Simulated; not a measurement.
## Electronic structure of GaN in real space

Input

```
crystal:
  lattice:
    - [3.1889304, 0.0, 0.0]
    - [-1.5944652, 2.76169474, 0.0]
    - [0.0, 0.0, 5.19235725]
  atoms:
    - { symbol: Ga, position: [0.66666667, 0.33333333, 0.49908371] }
    - { symbol: Ga, position: [0.33333333, 0.66666667, 0.99908371] }
    - { symbol: "N", position: [0.66666667, 0.33333333, 0.87591629] }
    - { symbol: "N", position: [0.33333333, 0.66666667, 0.37591629] }
basis:
  ecutwfc: 420
kpoints:
  mp_grid: { grid: [12, 12, 6] }
hamiltonian:
  xc: pbesol
scf:
  occupations: { method: gaussian, width: 0.02 }
output:
  forces: true
  stress: true
  eigenvalues: true
  write_density: true
  write_potential: true
  elf: true
  volumetric_format: npy
relax:
  adjacent_minimum: "off"
  f_tol: 0.005
  max_steps: 80
  cell: { stress_tol: 0.05 }
```

Command:

```sh
dft run input.yaml --threads 4 --pin off --max-ram 8192MiB --backend cpu --events-out ev --progress --plain --runs-dir out
```

Below, planes, directions and counts refer to the conventional cell (a = 3.18 Å, b = 3.18 Å, c = 5.19 Å, α = 90.00°, β = 90.00°, γ = 120.00°).

The fields are those of the relaxed geometry.

Space group P6₃mc; a structure from a database of computed crystals, not necessarily the ambient phase.

Computed with an electronic-structure code, DFT PBEsol, scalar-relativistic, plane waves, PAW.

Core electrons are frozen (PAW), and the valence fields are smoothed inside the atomic spheres.

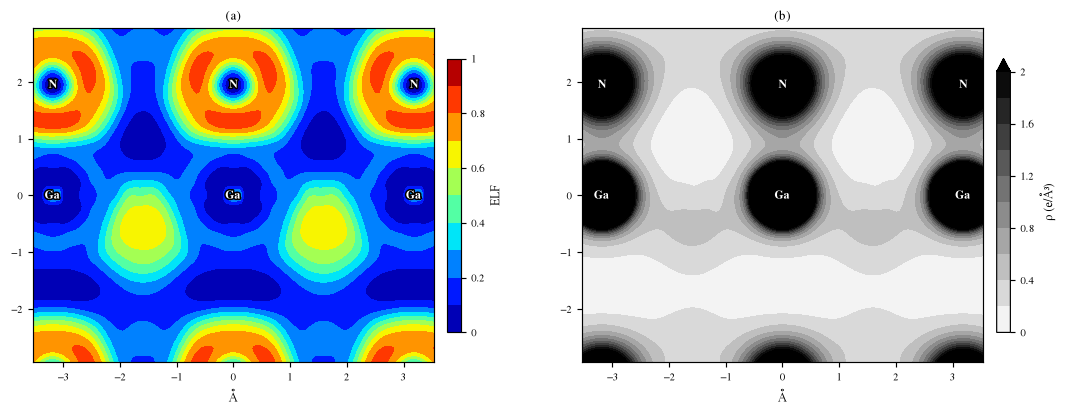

Figure 1. (a) electron localisation function; (b) valence charge density (pseudo) on the (010) plane of the conventional cell.

Describe what can be read from this map.

Answer. The section cuts through Ga and N sites.
Atoms just off the plane (Ga, 0.9 Å away and N, 0.9 Å away) can leave unmarked features too.
Ga–N (1.95 Å): ρ is about 0.76 e/Å³ halfway; the ELF peaks at about 0.85 in the valence shell of N, 0.6 Å from its nucleus, and is about 0.50 at the midpoint.
Between the atoms the lowest density in this plane is 0.06 e/Å³.

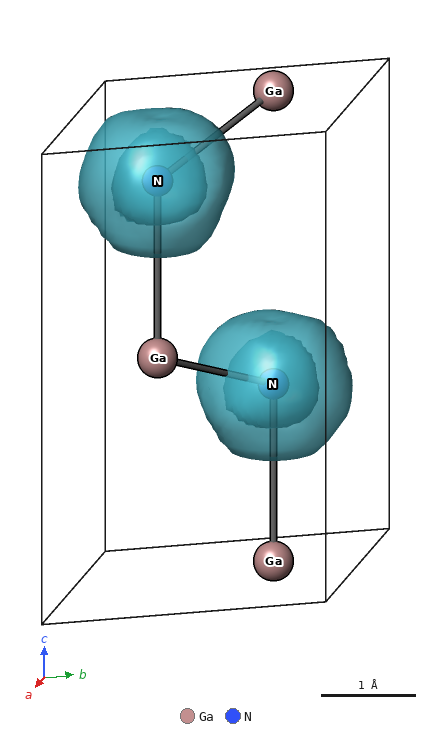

Figure 2. Isosurface of the electron localisation function at 0.75 (cyan), seen slightly off an axis. Core shells and regions of very low density are left out. Sticks mark near contacts.

Identify the bonds, lone pairs and shells in this picture.

Answer. The surface consists of two regions wrapped around N (the valence shell of each), counted in one cell of 4 atoms. Regions shared between cells count once.

Does the calculation make it a metal, or give it a gap?

Answer. It is gapped, with a Kohn–Sham gap of 1.9 eV on the k-point mesh, an upper bound to the gap of this method.

Cost: the PBEsol cell relaxation behind this (4 atoms in its input) took 18 s of wall time on 4 threads of Intel Xeon at 2.7 GHz, with a peak memory of 0.47 GiB. The host was shared with other jobs. The program was a development build.
